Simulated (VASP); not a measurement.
# Vibrational modes of PdTe₂

Merenskyite (PdTe₂), trigonal, space group P3̄m1 (No. 164). Drawn are two of the zone-centre modes. The arrows give direction and relative size of each atom's displacement. Modes computed with r²SCAN in VASP, at the computed lattice constants.

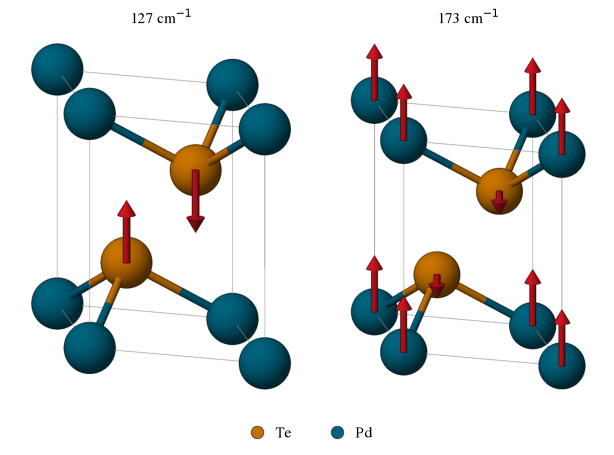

- The mode at 127 cm⁻¹: the Pd atom stays at rest and the Te atoms move.
- The mode at 173 cm⁻¹: Pd has 71 % of the kinetic energy.

Measured cost: 11 min on 4 MPI ranks of Intel Xeon Platinum 8488C (Sapphire Rapids), shared host (VASP, finite displacements, r2SCAN, Te2Pd, 3 atoms, k-mesh 10×10×8, cutoff 450 eV).
